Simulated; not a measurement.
# GeNH (triplet): PBE, BLYP, r2SCAN, B97M-V, PBE0, B3LYP over vertical spin and charge gaps, def2-QZVPP

Aim: run GeNH (triplet) with these functionals over vertical spin and charge gaps, and hold them against the top wave-function level at the same points.

Method: def2-QZVPP, all electrons in the functionals; program: unnamed code, Gaussian basis.

Plan: PBE, BLYP, r2SCAN, B97M-V, PBE0, B3LYP, at charge 0, triplet; charge 0, singlet; charge 0, quintet; charge 1, doublet; charge 1, quartet.

10 further runs of the same task are left out: 10 set aside as unsound or not needed.

## (1) The geometry

The geometry is a PBE0/def2-TZVP stationary point (not a proven minimum). No spin-orbit coupling is included. The filled d shell of Ge may be among the frozen orbitals whatever the setting's name suggests; the logs give the count.

3 atoms, charge 0, spin multiplicity 3.

Atoms are counted from 1 here; the program's logs count them from 0.

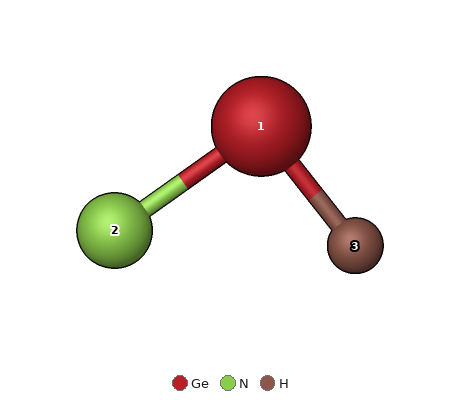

The structure; germanium red, nitrogen green, hydrogen brown; atoms are numbered from 1 in the order of the file.

No dispersion term is added; B97M-V holds VV10 nonlocal correlation. B3LYP takes the VWN-RPA correlation.

The geometry shown and the zero of energy belong to the point charge 0, triplet. The yardstick, RCCSD(T), and other wave-function levels (R restricted, U unrestricted, valence and pair active spaces) come from earlier runs.

## (2) PBE, charge 0, triplet

Input file in.yaml:

```yaml
crystal:
  periodic: [false, false, false]
  atoms:
    - {symbol: Ge, position_ang: [0.000000, -0.029158, 0.300919]}
    - {symbol: N, position_ang: [0.000000, 0.038514, -1.592101]}
    - {symbol: H, position_ang: [0.000000, 1.566135, 0.437823]}
basis:
  gaussian: {orbitals: "def2-QZVPP.json"}
magnetization: {spin_polarized: true, initial_magnetization: 2}
hamiltonian: {xc: {name: PBE}}
output: {orbitals: {seedname: orbitals}}
```

Started as:

```bash
$ dft run in.yaml --threads 2 --pin off --events-out ev --progress --plain --max-ram 23808MiB --backend cuda --devices 0, --max-vram 18GiB
```

Standard output, cut to the lines that bear on the results:

```text
Functional definition: PBE
  name "PBE"
  cite "Perdew, Burke & Ernzerhof, Phys. Rev. Lett. 77, 3865 (1996) doi:10.1103/PhysRevLett.77.3865"
  parent pbe
[...]
738 factors; their error is unknown
[...]
mean field -58011.73287577 eV, -2131.8918614198 hartree, gradient 6.9e-6 eV, S^2 2.006588; 8 other end points of the search recorded, 0 dependent functions left out
reference -58011.73291044 eV, -2131.8918626937 hartree; 21, 19 occupied and 155, 157 virtual orbitals, 738 factors
Total energy: -58011.73291044 eV, -2131.8918626937 hartree
```

Wall time 3.7 s (1 × H100 (card shared with other runs) with 2 threads of AMD EPYC 7R13, shared host); peak host memory 0.82 GiB.

From the report: ⟨S²⟩ of the determinant 2.007 (pure triplet: 2.00).

## (3) PBE, charge 0, singlet

Edit in.yaml of step 2 so:

```diff
@@ -8,3 +8,3 @@
   gaussian: {orbitals: "def2-QZVPP.json"}
-magnetization: {spin_polarized: true, initial_magnetization: 2}
+magnetization: {spin_polarized: true, initial_magnetization: 0}
 hamiltonian: {xc: {name: PBE}}
```

The command is unchanged.

Standard output, cut to the lines that bear on the results:

```text
Functional definition: PBE
  name "PBE"
  cite "Perdew, Burke & Ernzerhof, Phys. Rev. Lett. 77, 3865 (1996) doi:10.1103/PhysRevLett.77.3865"
  parent pbe
[...]
738 factors; their error is unknown
[...]
mean field -58011.91845185 eV, -2131.8986812148 hartree, gradient 1.6e-6 eV, S^2 0.521166; 14 other end points of the search recorded, 0 dependent functions left out
reference -58011.91848590 eV, -2131.8986824661 hartree; 20, 20 occupied and 156, 156 virtual orbitals, 738 factors
Total energy: -58011.91848590 eV, -2131.8986824661 hartree
```

Run time: 5.5 s. Hardware: 1 × H100 (card shared with other runs) with 2 threads of AMD EPYC 7R13, shared host; peak host memory 0.82 GiB.

From the report: ⟨S²⟩ of the determinant 0.521 (pure singlet: 0.00). The determinant is far from a pure spin state, so its energy mixes those of several spin states (harmless only where they are near-degenerate, as at dissociation).

From charge 0, triplet: -0.186 eV.

## (4) PBE, charge 0, quintet

Edit in.yaml of step 3 so:

```diff
@@ -8,3 +8,3 @@
   gaussian: {orbitals: "def2-QZVPP.json"}
-magnetization: {spin_polarized: true, initial_magnetization: 0}
+magnetization: {spin_polarized: true, initial_magnetization: 4}
 hamiltonian: {xc: {name: PBE}}
```

Same command.

Standard output, cut to the lines that bear on the results:

```text
Functional definition: PBE
  name "PBE"
  cite "Perdew, Burke & Ernzerhof, Phys. Rev. Lett. 77, 3865 (1996) doi:10.1103/PhysRevLett.77.3865"
  parent pbe
[...]
738 factors; their error is unknown
[...]
mean field -58009.66809018 eV, -2131.8159819487 hartree, gradient 5.1e-5 eV, S^2 6.006622; 1 other end points of the search recorded, 0 dependent functions left out
reference -58009.66812875 eV, -2131.8159833664 hartree; 22, 18 occupied and 154, 158 virtual orbitals, 738 factors
Total energy: -58009.66812875 eV, -2131.8159833664 hartree
```

It took 2.4 s on 1 × H100 (card shared with other runs) with 2 threads of AMD EPYC 7R13, shared host; peak host memory 0.8 GiB.

From the report: ⟨S²⟩ of the determinant 6.007 (pure quintet: 6.00).

From charge 0, triplet: +2.065 eV.

## (5) PBE, charge 1, doublet

Edit in.yaml of step 4 so:

```diff
@@ -8,3 +8,4 @@
   gaussian: {orbitals: "def2-QZVPP.json"}
-magnetization: {spin_polarized: true, initial_magnetization: 4}
+total_charge: 1
+magnetization: {spin_polarized: true, initial_magnetization: 1}
 hamiltonian: {xc: {name: PBE}}
```

The command is unchanged.

Standard output, cut to the lines that bear on the results:

```text
Functional definition: PBE
  name "PBE"
  cite "Perdew, Burke & Ernzerhof, Phys. Rev. Lett. 77, 3865 (1996) doi:10.1103/PhysRevLett.77.3865"
  parent pbe
[...]
738 factors; their error is unknown
[...]
mean field -58002.43821790 eV, -2131.5502890430 hartree, gradient 7.4e-6 eV, S^2 1.322629; 12 other end points of the search recorded, 0 dependent functions left out
reference -58002.43825375 eV, -2131.5502903605 hartree; 20, 19 occupied and 156, 157 virtual orbitals, 738 factors
Total energy: -58002.43825375 eV, -2131.5502903605 hartree
```

Wall time 21 s (1 × H100 (card shared with other runs) with 2 threads of AMD EPYC 7R13, shared host); peak host memory 0.82 GiB.

From the report: ⟨S²⟩ of the determinant 1.323 (pure doublet: 0.75). The determinant is far from a pure spin state, so its energy mixes those of several spin states (harmless only where they are near-degenerate, as at dissociation).

From charge 0, triplet: +9.295 eV.

## (6) PBE, charge 1, quartet

Edit in.yaml of step 5 so:

```diff
@@ -9,3 +9,3 @@
 total_charge: 1
-magnetization: {spin_polarized: true, initial_magnetization: 1}
+magnetization: {spin_polarized: true, initial_magnetization: 3}
 hamiltonian: {xc: {name: PBE}}
```

Launched as before.

Standard output, cut to the lines that bear on the results:

```text
Functional definition: PBE
  name "PBE"
  cite "Perdew, Burke & Ernzerhof, Phys. Rev. Lett. 77, 3865 (1996) doi:10.1103/PhysRevLett.77.3865"
  parent pbe
[...]
738 factors; their error is unknown
[...]
mean field -58002.23129332 eV, -2131.5426847049 hartree, gradient 7.5e-5 eV, S^2 3.758009; 4 other end points of the search recorded, 0 dependent functions left out
reference -58002.23133042 eV, -2131.5426860685 hartree; 21, 18 occupied and 155, 158 virtual orbitals, 738 factors
Total energy: -58002.23133042 eV, -2131.5426860685 hartree
```

Wall time 6.5 s (1 × H100 (card shared with other runs) with 2 threads of AMD EPYC 7R13, shared host); peak host memory 0.81 GiB.

From the report: ⟨S²⟩ of the determinant 3.758 (pure quartet: 3.75).

From charge 0, triplet: +9.502 eV.

## (7) BLYP, charge 0, triplet

Edit in.yaml of step 6 so:

```diff
@@ -8,5 +8,3 @@
   gaussian: {orbitals: "def2-QZVPP.json"}
-total_charge: 1
-magnetization: {spin_polarized: true, initial_magnetization: 3}
-hamiltonian: {xc: {name: PBE}}
-output: {orbitals: {seedname: orbitals}}
+magnetization: {spin_polarized: true, initial_magnetization: 2}
+hamiltonian: {xc: {name: BLYP}}
```

The command is unchanged.

Standard output, cut to the lines that bear on the results:

```text
Functional definition: BLYP
  name "BLYP"
  cite "Becke, Phys. Rev. A 38, 3098 (1988) doi:10.1103/PhysRevA.38.3098"
  cite "Lee, Yang & Parr, Phys. Rev. B 37, 785 (1988) doi:10.1103/PhysRevB.37.785"
[...]
738 factors; their error is unknown
[...]
mean field -58023.63652664 eV, -2132.3293125205 hartree, gradient 2.5e-6 eV, S^2 2.006868; 8 other end points of the search recorded, 0 dependent functions left out
reference -58023.63679322 eV, -2132.3293223171 hartree; 21, 19 occupied and 155, 157 virtual orbitals, 738 factors
Total energy: -58023.63679322 eV, -2132.3293223171 hartree
```

Run time: 3.2 s. Hardware: 1 × H100 (card shared with other runs) with 2 threads of AMD EPYC 7R13, shared host; peak host memory 0.82 GiB.

From the report: ⟨S²⟩ of the determinant 2.007 (pure triplet: 2.00).

## (8) BLYP, charge 0, singlet

Edit in.yaml of step 7 so:

```diff
@@ -8,3 +8,3 @@
   gaussian: {orbitals: "def2-QZVPP.json"}
-magnetization: {spin_polarized: true, initial_magnetization: 2}
+magnetization: {spin_polarized: true, initial_magnetization: 0}
 hamiltonian: {xc: {name: BLYP}}
```

Same command.

Standard output, cut to the lines that bear on the results:

```text
Functional definition: BLYP
  name "BLYP"
  cite "Becke, Phys. Rev. A 38, 3098 (1988) doi:10.1103/PhysRevA.38.3098"
  cite "Lee, Yang & Parr, Phys. Rev. B 37, 785 (1988) doi:10.1103/PhysRevB.37.785"
[...]
738 factors; their error is unknown
[...]
mean field -58023.84645495 eV, -2132.3370272437 hartree, gradient 5.0e-6 eV, S^2 0.498466; 16 other end points of the search recorded, 0 dependent functions left out
reference -58023.84672133 eV, -2132.3370370332 hartree; 20, 20 occupied and 156, 156 virtual orbitals, 738 factors
Total energy: -58023.84672133 eV, -2132.3370370332 hartree
```

It took 7 s on 1 × H100 (card shared with other runs) with 2 threads of AMD EPYC 7R13, shared host; peak host memory 0.83 GiB.

From the report: ⟨S²⟩ of the determinant 0.498 (pure singlet: 0.00).

From charge 0, triplet: -0.210 eV.

## (9) BLYP, charge 0, quintet

Edit in.yaml of step 8 so:

```diff
@@ -8,3 +8,3 @@
   gaussian: {orbitals: "def2-QZVPP.json"}
-magnetization: {spin_polarized: true, initial_magnetization: 0}
+magnetization: {spin_polarized: true, initial_magnetization: 4}
 hamiltonian: {xc: {name: BLYP}}
```

Same command.

Standard output, cut to the lines that bear on the results:

```text
Functional definition: BLYP
  name "BLYP"
  cite "Becke, Phys. Rev. A 38, 3098 (1988) doi:10.1103/PhysRevA.38.3098"
  cite "Lee, Yang & Parr, Phys. Rev. B 37, 785 (1988) doi:10.1103/PhysRevB.37.785"
[...]
738 factors; their error is unknown
[...]
mean field -58021.38845184 eV, -2132.2466972953 hartree, gradient 3.7e-5 eV, S^2 6.007319; 4 other end points of the search recorded, 0 dependent functions left out
reference -58021.38872836 eV, -2132.2467074575 hartree; 22, 18 occupied and 154, 158 virtual orbitals, 738 factors
Total energy: -58021.38872836 eV, -2132.2467074575 hartree
```

Run time: 3.1 s. Hardware: 1 × H100 (card shared with other runs) with 2 threads of AMD EPYC 7R13, shared host; peak host memory 0.8 GiB.

From the report: ⟨S²⟩ of the determinant 6.007 (pure quintet: 6.00).

From charge 0, triplet: +2.248 eV.

## (10) BLYP, charge 1, doublet

Edit in.yaml of step 9 so:

```diff
@@ -8,3 +8,4 @@
   gaussian: {orbitals: "def2-QZVPP.json"}
-magnetization: {spin_polarized: true, initial_magnetization: 4}
+total_charge: 1
+magnetization: {spin_polarized: true, initial_magnetization: 1}
 hamiltonian: {xc: {name: BLYP}}
```

Launched as before.

Standard output, cut to the lines that bear on the results:

```text
Functional definition: BLYP
  name "BLYP"
  cite "Becke, Phys. Rev. A 38, 3098 (1988) doi:10.1103/PhysRevA.38.3098"
  cite "Lee, Yang & Parr, Phys. Rev. B 37, 785 (1988) doi:10.1103/PhysRevB.37.785"
[...]
738 factors; their error is unknown
[...]
mean field -58014.40738396 eV, -2131.9901477827 hartree, gradient 1.6e-5 eV, S^2 1.267583; 11 other end points of the search recorded, 0 dependent functions left out
reference -58014.40765159 eV, -2131.9901576180 hartree; 20, 19 occupied and 156, 157 virtual orbitals, 738 factors
Total energy: -58014.40765159 eV, -2131.9901576180 hartree
```

Run time: 17 s. Hardware: 1 × H100 (card shared with other runs) with 2 threads of AMD EPYC 7R13, shared host; peak host memory 0.82 GiB.

From the report: ⟨S²⟩ of the determinant 1.268 (pure doublet: 0.75). The determinant is far from a pure spin state, so its energy mixes those of several spin states (harmless only where they are near-degenerate, as at dissociation).

From charge 0, triplet: +9.229 eV.

## (11) BLYP, charge 1, quartet

Edit in.yaml of step 10 so:

```diff
@@ -9,3 +9,3 @@
 total_charge: 1
-magnetization: {spin_polarized: true, initial_magnetization: 1}
+magnetization: {spin_polarized: true, initial_magnetization: 3}
 hamiltonian: {xc: {name: BLYP}}
```

The command is unchanged.

Standard output, cut to the lines that bear on the results:

```text
Functional definition: BLYP
  name "BLYP"
  cite "Becke, Phys. Rev. A 38, 3098 (1988) doi:10.1103/PhysRevA.38.3098"
  cite "Lee, Yang & Parr, Phys. Rev. B 37, 785 (1988) doi:10.1103/PhysRevB.37.785"
[...]
738 factors; their error is unknown
[...]
mean field -58014.17271016 eV, -2131.9815236797 hartree, gradient 6.0e-5 eV, S^2 3.758456; 4 other end points of the search recorded, 0 dependent functions left out
reference -58014.17297436 eV, -2131.9815333888 hartree; 21, 18 occupied and 155, 158 virtual orbitals, 738 factors
Total energy: -58014.17297436 eV, -2131.9815333888 hartree
```

Run time: 7 s. Hardware: 1 × H100 (card shared with other runs) with 2 threads of AMD EPYC 7R13, shared host; peak host memory 0.81 GiB.

From the report: ⟨S²⟩ of the determinant 3.758 (pure quartet: 3.75).

From charge 0, triplet: +9.464 eV.

## (12) r2SCAN, charge 0, triplet

Edit in.yaml of step 11 so:

```diff
@@ -8,4 +8,3 @@
   gaussian: {orbitals: "def2-QZVPP.json"}
-total_charge: 1
-magnetization: {spin_polarized: true, initial_magnetization: 3}
-hamiltonian: {xc: {name: BLYP}}
+magnetization: {spin_polarized: true, initial_magnetization: 2}
+hamiltonian: {xc: {name: r2SCAN}}
```

The command is unchanged.

Standard output, cut to the lines that bear on the results:

```text
Functional definition: r2SCAN
  name "r2SCAN"
  cite "Furness, Kaplan, Ning, Perdew & Sun, J. Phys. Chem. Lett. 11, 8208 (2020) doi:10.1021/acs.jpclett.0c02405"
  cite "Furness, Kaplan, Ning, Perdew & Sun, J. Phys. Chem. Lett. 11, 9248 (2020) doi:10.1021/acs.jpclett.0c03077"
  parent r2scan
[...]
738 factors; their error is unknown
[...]
mean field -58020.84469570 eV, -2132.2267146258 hartree, gradient 9.2e-6 eV, S^2 2.016677; 9 other end points of the search recorded, 0 dependent functions left out
reference -58020.84470884 eV, -2132.2267151090 hartree; 21, 19 occupied and 155, 157 virtual orbitals, 738 factors
Total energy: -58020.84470884 eV, -2132.2267151090 hartree
```

Run time: 4.3 s. Hardware: 1 × H100 (card shared with other runs) with 2 threads of AMD EPYC 7R13, shared host; peak host memory 0.84 GiB.

From the report: ⟨S²⟩ of the determinant 2.017 (pure triplet: 2.00).

(Part 1 of 3 ends here.)
